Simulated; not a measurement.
# Si: a two-dimensional strain map

This session takes Si and sets out to strain the cell in the xy plane and along z independently.

Computed with an electronic-structure code (DFT r2SCAN, scalar-relativistic, plane waves, PAW, unless a step's input says otherwise).

1 further run of the same task is left out (set aside as unsound or not needed). Runs told in other sessions of the task aren't counted.

### 1 The structure to begin with

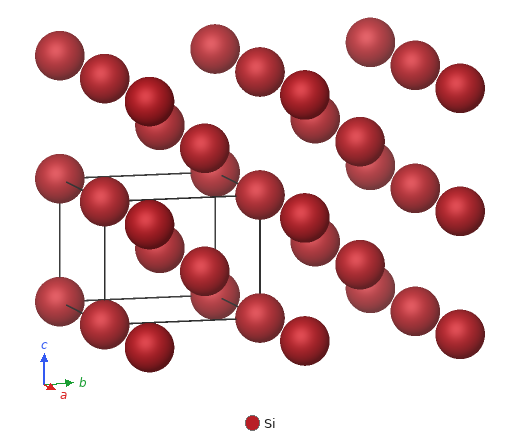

Start, viewed slightly off an axis; silicon red. 2×2×2 cells are drawn. Atoms on the faces are drawn again on the opposite ones. The cell drawn here is the conventional one.

Coordinates:

```cif
data_structure
_symmetry_space_group_name_H-M 'I4/mmm'
_symmetry_Int_Tables_number 139
_cell_length_a 3.3177
_cell_length_b 3.3177
_cell_length_c 2.5527
_cell_angle_alpha 90.000
_cell_angle_beta 90.000
_cell_angle_gamma 90.000
_cell_volume 28.10
loop_
_atom_site_label
_atom_site_type_symbol
_atom_site_symmetry_multiplicity
_atom_site_Wyckoff_symbol
_atom_site_fract_x
_atom_site_fract_y
_atom_site_fract_z
_atom_site_occupancy
Si1 Si 2 a 0.00000 0.00000 0.00000 1
```

It goes back to an entry of the Materials Project, which need not be the stable form.

It is the result of an earlier relaxation at this level (volume 14.05 Å³/atom; gap on the mesh: none (metal)).

### 2 Zero of the scan

input.yaml reads:

```yaml
crystal:
  lattice:
    - [-1.6588457136, 1.6588457136, 1.276336932]
    - [1.6588457136, -1.6588457136, 1.276336932]
    - [1.6588457136, 1.6588457136, -1.276336932]
  atoms:
    - { symbol: Si, position: [0.0, 0.0, 0.0] }
basis:
  ecutwfc: 500
kpoints:
  mp_grid: { grid: [30, 30, 30] }
hamiltonian:
  xc: r2scan
scf:
  occupations: { method: gaussian, width: 0.15 }
output:
  forces: true
  stress: true
  eigenvalues: true
```

Command:

```
dft run input.yaml --threads 2 --pin off --max-ram 5120MiB --backend cpu --events-out ev --progress --plain --runs-dir out
```

Standard output, cut to the lines that bear on the results:

```text
Warning: RAYON_NUM_THREADS=2 ignored (pool sized by the plan → 2); use --threads N
[...]
Pseudopotentials: kind: paw
Pseudopotential: Si, paw, valence charge 4, recommended cutoff 500 eV (meta_gga), Si.paw
Functional definition: r2SCAN
[...]
Crystal: 1 atoms, lattice volume = 14.049 Å³
Basis set: ecut = 500 eV, 345 PW (Γ), exchange–correlation on 80×80×80 points (64 copies of the dense FFT grid, shifted against one another)
Bands: 6, of which v1, the nominal top of the filled ones, is band 2 counted from 1 (1 counted from 0)
Symmetry: 16 space group operations
Space group: I4/mmm (ITA 139), of the structure as read, at distance tolerance 2.4e-5 Å
k-points: 1992 of 27000
[...]
SCF iter   6: F=-638.401402 eV  HF=-638.401402 eV  |F-HF|=1.46e-9  |Δ(HF+E_count)|=   4.80e-9  Δρ=2.12e-6  dr2=4.89e-10  dr2_τ=8.70e-12  ethr=2.04e-10  ⟨swp⟩=2.2  Hψ=39439  notcnv=0
[...]
SCF converged after 6 iterations
Free energy (F): -638.401402 eV
[...]
E sigma→0 (E₀):  -638.399382 eV
Entropy (-TS):   -0.004039 eV (-4.039 meV/atom)
Fermi energy:    11.129563 eV
[...]
--- Forces (eV/Å), atoms counted from 1 ---
  atom   1  Si     0.00000000     0.00000000    -0.00000000
[...]
--- Stress (GPa, compression-positive) ---
       -0.198683       0.000000       0.000000
        0.000000      -0.198683       0.000000
        0.000000      -0.000000       0.707932
  P = ⅓ Tr σ = 0.1035 GPa (1.035 kbar)
--- Band table (eV; the first three rows and the last of 1992) ---
  k-point 0: bands = ["-4.4851", "20.4388", "21.1493", "21.1493", "24.0864", "27.0019"]
[...]
```

Run time: 10 s. Hardware: 2 threads of Arm Neoverse V2, shared host; peak memory 0.59 GiB.

The reference gives a free energy of -638.4014 eV, pressure 0.10 GPa, largest force 0.000 eV/Å and gap on the mesh none (metal).

### 3 Setting up a two-dimensional strain map

The cell is strained by p along both x and y and by q along z, with fractional coordinates fixed.

### 4 At p = -0.030, q = -0.030

Edit input.yaml of step 2 so:

```diff
@@ -2,5 +2,5 @@
   lattice:
-    - [-1.6588457136, 1.6588457136, 1.276336932]
-    - [1.6588457136, -1.6588457136, 1.276336932]
-    - [1.6588457136, 1.6588457136, -1.276336932]
+    - [-1.6090803422, 1.6090803422, 1.238046824]
+    - [1.6090803422, -1.6090803422, 1.238046824]
+    - [1.6090803422, 1.6090803422, -1.238046824]
   atoms:
```

Command:

```
dft run input.yaml --threads 2 --pin off --max-ram 5120MiB --backend cpu --events-out ev --progress --plain --runs-dir out
```

Standard output, cut to the lines that bear on the results:

```text
Warning: RAYON_NUM_THREADS=2 ignored (pool sized by the plan → 2); use --threads N
[...]
[... 3 set-up lines as earlier in the session ...]
[...]
Crystal: 1 atoms, lattice volume = 12.822 Å³
Basis set: ecut = 500 eV, 333 PW (Γ), exchange–correlation on 80×80×80 points (64 copies of the dense FFT grid, shifted against one another)
[...]
Entropy (-TS):   -0.003900 eV (-3.900 meV/atom)
Fermi energy:    12.464904 eV
[...]
--- Forces (eV/Å), atoms counted from 1 ---
  atom   1  Si    -0.00000000     0.00000000     0.00000000
[...]
--- Stress (GPa, compression-positive) ---
        9.566291       0.000000      -0.000000
        0.000000       9.566291      -0.000000
        0.000000      -0.000000      13.502833
  P = ⅓ Tr σ = 10.8785 GPa (108.785 kbar)
--- Band table (eV; the first three rows and the last of 1992) ---
  k-point 0: bands = ["-4.0792", "21.9405", "23.4304", "23.4304", "25.8022", "30.0866"]
[...]
```

Wall time 11 s (2 threads of Arm Neoverse V2, shared host); peak memory 0.57 GiB.

### 5 Point p = -0.030, q = 0.000

Edit input.yaml of step 4 so:

```diff
@@ -2,5 +2,5 @@
   lattice:
-    - [-1.6090803422, 1.6090803422, 1.238046824]
-    - [1.6090803422, -1.6090803422, 1.238046824]
-    - [1.6090803422, 1.6090803422, -1.238046824]
+    - [-1.6090803422, 1.6090803422, 1.276336932]
+    - [1.6090803422, -1.6090803422, 1.276336932]
+    - [1.6090803422, 1.6090803422, -1.276336932]
   atoms:
```

Command:

```
dft run input.yaml --threads 2 --pin off --max-ram 5120MiB --backend cpu --events-out ev --progress --plain --runs-dir out
```

Standard output, cut to the lines that bear on the results:

```text
[...]
SCF converged after 6 iterations
Free energy (F): -638.386591 eV
[...]
E sigma→0 (E₀):  -638.384671 eV
Entropy (-TS):   -0.003840 eV (-3.840 meV/atom)
Fermi energy:    12.018735 eV
[...]
--- Forces (eV/Å), atoms counted from 1 ---
  atom   1  Si     0.00000000     0.00000000     0.00000000
[...]
--- Stress (GPa, compression-positive) ---
        6.399884      -0.000000      -0.000000
       -0.000000       6.399884       0.000000
       -0.000000       0.000000       5.863271
  P = ⅓ Tr σ = 6.2210 GPa (62.210 kbar)
--- Band table (eV; the first three rows and the last of 1992) ---
  k-point 0: bands = ["-4.2127", "21.8745", "23.1572", "23.1572", "25.7341", "28.4763"]
[...]
```

Run time: 10 s. Hardware: 2 threads of Arm Neoverse V2, shared host; peak memory 0.57 GiB.

### 6 Point p = -0.030, q = 0.030

Edit input.yaml of step 5 so:

```diff
@@ -2,5 +2,5 @@
   lattice:
-    - [-1.6090803422, 1.6090803422, 1.276336932]
-    - [1.6090803422, -1.6090803422, 1.276336932]
-    - [1.6090803422, 1.6090803422, -1.276336932]
+    - [-1.6090803422, 1.6090803422, 1.31462704]
+    - [1.6090803422, -1.6090803422, 1.31462704]
+    - [1.6090803422, 1.6090803422, -1.31462704]
   atoms:
```

Command:

```
dft run input.yaml --threads 2 --pin off --max-ram 5120MiB --backend cpu --events-out ev --progress --plain --runs-dir out
```

Standard output, cut to the lines that bear on the results:

```text
[...]
SCF converged after 6 iterations
Free energy (F): -638.394165 eV
[...]
E sigma→0 (E₀):  -638.392206 eV
Entropy (-TS):   -0.003918 eV (-3.918 meV/atom)
Fermi energy:    11.570894 eV
[...]
--- Forces (eV/Å), atoms counted from 1 ---
  atom   1  Si     0.00000000     0.00000000     0.00000000
[...]
--- Stress (GPa, compression-positive) ---
        3.576780       0.000000       0.000000
        0.000000       3.576780       0.000000
        0.000000       0.000000       0.489338
  P = ⅓ Tr σ = 2.5476 GPa (25.476 kbar)
--- Band table (eV; the first three rows and the last of 1992) ---
  k-point 0: bands = ["-4.3395", "21.8139", "22.8492", "22.8492", "25.6708", "27.0192"]
[...]
```

It took 9.5 s on 2 threads of Arm Neoverse V2, shared host; peak memory 0.58 GiB.

### 7 At p = 0.000, q = -0.030

Edit input.yaml of step 6 so:

```diff
@@ -2,5 +2,5 @@
   lattice:
-    - [-1.6090803422, 1.6090803422, 1.31462704]
-    - [1.6090803422, -1.6090803422, 1.31462704]
-    - [1.6090803422, 1.6090803422, -1.31462704]
+    - [-1.6588457136, 1.6588457136, 1.238046824]
+    - [1.6588457136, -1.6588457136, 1.238046824]
+    - [1.6588457136, 1.6588457136, -1.238046824]
   atoms:
```

Command:

```
dft run input.yaml --threads 2 --pin off --max-ram 5120MiB --backend cpu --events-out ev --progress --plain --runs-dir out
```

Standard output, cut to the lines that bear on the results:

```text
[...]
SCF converged after 6 iterations
Free energy (F): -638.391114 eV
[...]
E sigma→0 (E₀):  -638.389061 eV
Entropy (-TS):   -0.004106 eV (-4.106 meV/atom)
Fermi energy:    11.565431 eV
[...]
--- Forces (eV/Å), atoms counted from 1 ---
  atom   1  Si     0.00000000     0.00000000    -0.00000000
[...]
--- Stress (GPa, compression-positive) ---
        2.118197       0.000000      -0.000000
        0.000000       2.118197       0.000000
       -0.000000       0.000000       7.404793
  P = ⅓ Tr σ = 3.8804 GPa (38.804 kbar)
--- Band table (eV; the first three rows and the last of 1992) ---
  k-point 0: bands = ["-4.3644", "20.5048", "21.3934", "21.3934", "24.1432", "28.5890"]
[...]
```

Run time: 10 s. Hardware: 2 threads of Arm Neoverse V2, shared host; peak memory 0.58 GiB.

### 8 p = 0.000, q = 0.030

Edit input.yaml of step 7 so:

```diff
@@ -2,5 +2,5 @@
   lattice:
-    - [-1.6588457136, 1.6588457136, 1.238046824]
-    - [1.6588457136, -1.6588457136, 1.238046824]
-    - [1.6588457136, 1.6588457136, -1.238046824]
+    - [-1.6588457136, 1.6588457136, 1.31462704]
+    - [1.6588457136, -1.6588457136, 1.31462704]
+    - [1.6588457136, 1.6588457136, -1.31462704]
   atoms:
```

Command:

```
dft run input.yaml --threads 2 --pin off --max-ram 5120MiB --backend cpu --events-out ev --progress --plain --runs-dir out
```

Standard output, cut to the lines that bear on the results:

```text
[...]
SCF converged after 6 iterations
Free energy (F): -638.396373 eV
[...]
E sigma→0 (E₀):  -638.394212 eV
Entropy (-TS):   -0.004322 eV (-4.322 meV/atom)
Fermi energy:    10.723622 eV
[...]
--- Forces (eV/Å), atoms counted from 1 ---
  atom   1  Si     0.00000000     0.00000000     0.00000000
[...]
--- Stress (GPa, compression-positive) ---
       -2.172194       0.000000       0.000000
        0.000000      -2.172194       0.000000
       -0.000000      -0.000000      -4.263274
  P = ⅓ Tr σ = -2.8692 GPa (-28.692 kbar)
--- Band table (eV; the first three rows and the last of 1992) ---
  k-point 0: bands = ["-4.6004", "20.3785", "20.8767", "20.8767", "24.0332", "25.5661"]
[...]
```

Wall time 11 s (2 threads of Arm Neoverse V2, shared host); peak memory 0.6 GiB.

### 9 Point p = 0.030, q = -0.030

Edit input.yaml of step 8 so:

```diff
@@ -2,5 +2,5 @@
   lattice:
-    - [-1.6588457136, 1.6588457136, 1.31462704]
-    - [1.6588457136, -1.6588457136, 1.31462704]
-    - [1.6588457136, 1.6588457136, -1.31462704]
+    - [-1.708611085, 1.708611085, 1.238046824]
+    - [1.708611085, -1.708611085, 1.238046824]
+    - [1.708611085, 1.708611085, -1.238046824]
   atoms:
```

Command:

```
dft run input.yaml --threads 2 --pin off --max-ram 5120MiB --backend cpu --events-out ev --progress --plain --runs-dir out
```

Standard output, cut to the lines that bear on the results:

```text
[...]
SCF converged after 6 iterations
Free energy (F): -638.388622 eV
[...]
E sigma→0 (E₀):  -638.386542 eV
Entropy (-TS):   -0.004160 eV (-4.160 meV/atom)
Fermi energy:    10.722141 eV
[...]
--- Forces (eV/Å), atoms counted from 1 ---
  atom   1  Si    -0.00000000    -0.00000000     0.00000000
[...]
--- Stress (GPa, compression-positive) ---
       -2.773970       0.000000       0.000000
        0.000000      -2.773970      -0.000000
        0.000000      -0.000000       3.020984
  P = ⅓ Tr σ = -0.8423 GPa (-8.423 kbar)
--- Band table (eV; the first three rows and the last of 1992) ---
  k-point 0: bands = ["-4.6297", "19.1999", "19.5455", "19.5455", "22.6011", "27.2226"]
[...]
```

Run time: 11 s. Hardware: 2 threads of Arm Neoverse V2, shared host; peak memory 0.59 GiB.

### 10 p = 0.030, q = 0.000

Edit input.yaml of step 9 so:

```diff
@@ -2,5 +2,5 @@
   lattice:
-    - [-1.708611085, 1.708611085, 1.238046824]
-    - [1.708611085, -1.708611085, 1.238046824]
-    - [1.708611085, 1.708611085, -1.238046824]
+    - [-1.708611085, 1.708611085, 1.276336932]
+    - [1.708611085, -1.708611085, 1.276336932]
+    - [1.708611085, 1.708611085, -1.276336932]
   atoms:
```

Command:

```
dft run input.yaml --threads 2 --pin off --max-ram 5120MiB --backend cpu --events-out ev --progress --plain --runs-dir out
```

Standard output, cut to the lines that bear on the results:

```text
[...]
SCF converged after 6 iterations
Free energy (F): -638.387867 eV
[...]
E sigma→0 (E₀):  -638.385707 eV
Entropy (-TS):   -0.004321 eV (-4.321 meV/atom)
Fermi energy:    10.304386 eV
[...]
--- Forces (eV/Å), atoms counted from 1 ---
  atom   1  Si     0.00000000     0.00000000     0.00000000
[...]
--- Stress (GPa, compression-positive) ---
       -4.508317      -0.000000      -0.000000
       -0.000000      -4.508317      -0.000000
        0.000000       0.000000      -3.137440
  P = ⅓ Tr σ = -4.0514 GPa (-40.514 kbar)
--- Band table (eV; the first three rows and the last of 1992) ---
  k-point 0: bands = ["-4.7381", "19.1343", "19.3271", "19.3271", "22.5550", "25.6560"]
[...]
```

It took 11 s on 2 threads of Arm Neoverse V2, shared host; peak memory 0.6 GiB.

### 11 At p = 0.030, q = 0.030

Edit input.yaml of step 10 so:

```diff
@@ -2,5 +2,5 @@
   lattice:
-    - [-1.708611085, 1.708611085, 1.276336932]
-    - [1.708611085, -1.708611085, 1.276336932]
-    - [1.708611085, 1.708611085, -1.276336932]
+    - [-1.708611085, 1.708611085, 1.31462704]
+    - [1.708611085, -1.708611085, 1.31462704]
+    - [1.708611085, 1.708611085, -1.31462704]
   atoms:
```

Command:

```
dft run input.yaml --threads 2 --pin off --max-ram 5120MiB --backend cpu --events-out ev --progress --plain --runs-dir out
```

Standard output, cut to the lines that bear on the results:

```text
[...]
SCF converged after 6 iterations
Free energy (F): -638.372882 eV
[...]
E sigma→0 (E₀):  -638.370633 eV
Entropy (-TS):   -0.004498 eV (-4.498 meV/atom)
Fermi energy:    9.904320 eV
[...]
--- Forces (eV/Å), atoms counted from 1 ---
  atom   1  Si     0.00000000     0.00000000     0.00000000
[...]
--- Stress (GPa, compression-positive) ---
       -6.011068      -0.000000      -0.000000
       -0.000000      -6.011068       0.000000
       -0.000000       0.000000      -7.483073
  P = ⅓ Tr σ = -6.5017 GPa (-65.017 kbar)
--- Band table (eV; the first three rows and the last of 1992) ---
  k-point 0: bands = ["-4.8422", "19.0745", "19.0845", "19.0845", "22.5116", "24.2391"]
[...]
```

Wall time 11 s (2 threads of Arm Neoverse V2, shared host); peak memory 0.63 GiB.

### 12 Point p = -0.030, q = -0.015

Edit input.yaml of step 11 so:

```diff
@@ -2,5 +2,5 @@
   lattice:
-    - [-1.708611085, 1.708611085, 1.31462704]
-    - [1.708611085, -1.708611085, 1.31462704]
-    - [1.708611085, 1.708611085, -1.31462704]
+    - [-1.6090803422, 1.6090803422, 1.257191878]
+    - [1.6090803422, -1.6090803422, 1.257191878]
+    - [1.6090803422, 1.6090803422, -1.257191878]
   atoms:
```

Command:

```
dft run input.yaml --threads 2 --pin off --max-ram 5120MiB --backend cpu --events-out ev --progress --plain --runs-dir out
```

Standard output, cut to the lines that bear on the results:

```text
Warning: RAYON_NUM_THREADS=2 ignored (pool sized by the plan → 2); use --threads N
[...]
[... 3 set-up lines as earlier in the session ...]
[...]
Crystal: 1 atoms, lattice volume = 13.020 Å³
Basis set: ecut = 500 eV, 341 PW (Γ), exchange–correlation on 80×80×80 points (64 copies of the dense FFT grid, shifted against one another)
[...]
Entropy (-TS):   -0.004016 eV (-4.016 meV/atom)
Fermi energy:    12.236200 eV
[...]
--- Forces (eV/Å), atoms counted from 1 ---
  atom   1  Si     0.00000000     0.00000000     0.00000000
[...]
--- Stress (GPa, compression-positive) ---
        7.870386       0.000000       0.000000
        0.000000       7.870386       0.000000
       -0.000000      -0.000000       9.527671
  P = ⅓ Tr σ = 8.4228 GPa (84.228 kbar)
--- Band table (eV; the first three rows and the last of 1992) ---
  k-point 0: bands = ["-4.1468", "21.9068", "23.2979", "23.2979", "25.7673", "29.2609"]
[...]
```

Run time: 10 s. Hardware: 2 threads of Arm Neoverse V2, shared host; peak memory 0.57 GiB.

### 13 Point p = -0.030, q = 0.015

Edit input.yaml of step 12 so:

```diff
@@ -2,5 +2,5 @@
   lattice:
-    - [-1.6090803422, 1.6090803422, 1.257191878]
-    - [1.6090803422, -1.6090803422, 1.257191878]
-    - [1.6090803422, 1.6090803422, -1.257191878]
+    - [-1.6090803422, 1.6090803422, 1.295481986]
+    - [1.6090803422, -1.6090803422, 1.295481986]
+    - [1.6090803422, 1.6090803422, -1.295481986]
   atoms:
```

Command:

```
dft run input.yaml --threads 2 --pin off --max-ram 5120MiB --backend cpu --events-out ev --progress --plain --runs-dir out
```

Standard output, cut to the lines that bear on the results:

```text
[...]
SCF converged after 6 iterations
Free energy (F): -638.391995 eV
[...]
E sigma→0 (E₀):  -638.390022 eV
Entropy (-TS):   -0.003945 eV (-3.945 meV/atom)
Fermi energy:    11.793353 eV
[...]
--- Forces (eV/Å), atoms counted from 1 ---
  atom   1  Si     0.00000000     0.00000000     0.00000000
[...]
--- Stress (GPa, compression-positive) ---
        4.913123       0.000000       0.000000
        0.000000       4.913123       0.000000
        0.000000      -0.000000       3.006654
  P = ⅓ Tr σ = 4.2776 GPa (42.776 kbar)
--- Band table (eV; the first three rows and the last of 1992) ---
  k-point 0: bands = ["-4.2769", "21.8435", "23.0079", "23.0079", "25.7020", "27.7299"]
[...]
```

Run time: 10 s. Hardware: 2 threads of Arm Neoverse V2, shared host; peak memory 0.57 GiB.

### 14 Point p = -0.015, q = -0.030

Edit input.yaml of step 13 so:

```diff
@@ -2,5 +2,5 @@
   lattice:
-    - [-1.6090803422, 1.6090803422, 1.295481986]
-    - [1.6090803422, -1.6090803422, 1.295481986]
-    - [1.6090803422, 1.6090803422, -1.295481986]
+    - [-1.6339630279, 1.6339630279, 1.238046824]
+    - [1.6339630279, -1.6339630279, 1.238046824]
+    - [1.6339630279, 1.6339630279, -1.238046824]
   atoms:
```

Command:

```
dft run input.yaml --threads 2 --pin off --max-ram 5120MiB --backend cpu --events-out ev --progress --plain --runs-dir out
```

Standard output, cut to the lines that bear on the results:

```text
Warning: RAYON_NUM_THREADS=2 ignored (pool sized by the plan → 2); use --threads N
[...]
[... 3 set-up lines as earlier in the session ...]
[...]
Crystal: 1 atoms, lattice volume = 13.222 Å³
Basis set: ecut = 500 eV, 333 PW (Γ), exchange–correlation on 80×80×80 points (64 copies of the dense FFT grid, shifted against one another)
[...]
Entropy (-TS):   -0.003997 eV (-3.997 meV/atom)
Fermi energy:    12.014004 eV
[...]
--- Forces (eV/Å), atoms counted from 1 ---
  atom   1  Si    -0.00000000     0.00000000    -0.00000000
[...]
--- Stress (GPa, compression-positive) ---
        5.517654      -0.000000       0.000000
       -0.000000       5.517654       0.000000
        0.000000       0.000000      10.181739
  P = ⅓ Tr σ = 7.0723 GPa (70.723 kbar)
--- Band table (eV; the first three rows and the last of 1992) ---
  k-point 0: bands = ["-4.2246", "21.2055", "22.3869", "22.3869", "24.9565", "29.3206"]
[...]
```

Wall time 10 s (2 threads of Arm Neoverse V2, shared host); peak memory 0.57 GiB.

### 15 p = -0.015, q = 0.000

Edit input.yaml of step 14 so:

```diff
@@ -2,5 +2,5 @@
   lattice:
-    - [-1.6339630279, 1.6339630279, 1.238046824]
-    - [1.6339630279, -1.6339630279, 1.238046824]
-    - [1.6339630279, 1.6339630279, -1.238046824]
+    - [-1.6339630279, 1.6339630279, 1.276336932]
+    - [1.6339630279, -1.6339630279, 1.276336932]
+    - [1.6339630279, 1.6339630279, -1.276336932]
   atoms:
```

Command:

```
dft run input.yaml --threads 2 --pin off --max-ram 5120MiB --backend cpu --events-out ev --progress --plain --runs-dir out
```

Standard output, cut to the lines that bear on the results:

```text
[...]
SCF converged after 6 iterations
Free energy (F): -638.398119 eV
[...]
E sigma→0 (E₀):  -638.396071 eV
Entropy (-TS):   -0.004096 eV (-4.096 meV/atom)
Fermi energy:    11.567219 eV
[...]
--- Forces (eV/Å), atoms counted from 1 ---
  atom   1  Si    -0.00000000     0.00000000     0.00000000
[...]
--- Stress (GPa, compression-positive) ---
        2.749541       0.000000       0.000000
        0.000000       2.749541      -0.000000
        0.000000       0.000000       3.127478
  P = ⅓ Tr σ = 2.8755 GPa (28.755 kbar)
--- Band table (eV; the first three rows and the last of 1992) ---
  k-point 0: bands = ["-4.3517", "21.1395", "22.1289", "22.1289", "24.8940", "27.7222"]
[...]
```

Wall time 11 s (2 threads of Arm Neoverse V2, shared host); peak memory 0.58 GiB.

### 16 p = -0.015, q = 0.030

Edit input.yaml of step 15 so:

```diff
@@ -2,5 +2,5 @@
   lattice:
-    - [-1.6339630279, 1.6339630279, 1.276336932]
-    - [1.6339630279, -1.6339630279, 1.276336932]
-    - [1.6339630279, 1.6339630279, -1.276336932]
+    - [-1.6339630279, 1.6339630279, 1.31462704]
+    - [1.6339630279, -1.6339630279, 1.31462704]
+    - [1.6339630279, 1.6339630279, -1.31462704]
   atoms:
```

Command:

```
dft run input.yaml --threads 2 --pin off --max-ram 5120MiB --backend cpu --events-out ev --progress --plain --runs-dir out
```

Standard output, cut to the lines that bear on the results:

```text
[...]
SCF converged after 6 iterations
Free energy (F): -638.399048 eV
[...]
E sigma→0 (E₀):  -638.396927 eV
Entropy (-TS):   -0.004240 eV (-4.240 meV/atom)
Fermi energy:    11.140469 eV
[...]
--- Forces (eV/Å), atoms counted from 1 ---
  atom   1  Si     0.00000000     0.00000000    -0.00000000
[...]
--- Stress (GPa, compression-positive) ---
        0.280780       0.000000       0.000000
        0.000000       0.280780       0.000000
        0.000000      -0.000000      -1.945710
  P = ⅓ Tr σ = -0.4614 GPa (-4.614 kbar)
--- Band table (eV; the first three rows and the last of 1992) ---
  k-point 0: bands = ["-4.4728", "21.0790", "21.8393", "21.8393", "24.8357", "26.2759"]
[...]
```

Run time: 11 s. Hardware: 2 threads of Arm Neoverse V2, shared host; peak memory 0.59 GiB.

[end of part 1 of 2]
